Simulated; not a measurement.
# How the magnetic order of Fe melts

Fe (space group Im3̄m, No. 229); a = 2.886 Å. Classical Heisenberg spins (512 of them), simulated by Monte Carlo with exchange couplings computed with PBEsol.

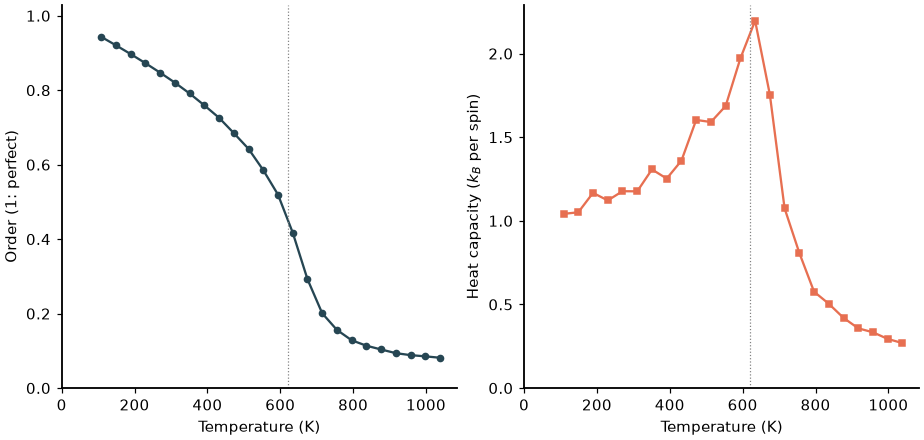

The heat capacity peaks near 621 K, where the ferromagnetic order breaks down; the grid of temperatures makes this uncertain by some 40 K. Mean-field theory with the same couplings puts the transition at 894 K, about 40 % higher, because it leaves out the fluctuations of neighbouring spins. The measured transition lies at 1043 K. Above the peak a little order remains because the simulated piece of crystal is finite, and the scatter of the points is statistical. Towards low temperature the heat capacity tends to one k_B per spin, not to zero: the spins are classical vectors.

Cost of the run (SCF, exchange couplings and bands, from a saved state, PBEsol, spin-polarised, Fe, 1 atom, k-mesh 22×22×22, cutoff 420 eV): 2.1 min of wall time on 4 threads of Intel Xeon 6975P-C (Granite Rapids), shared host. The earlier runs whose files it reads are not counted.
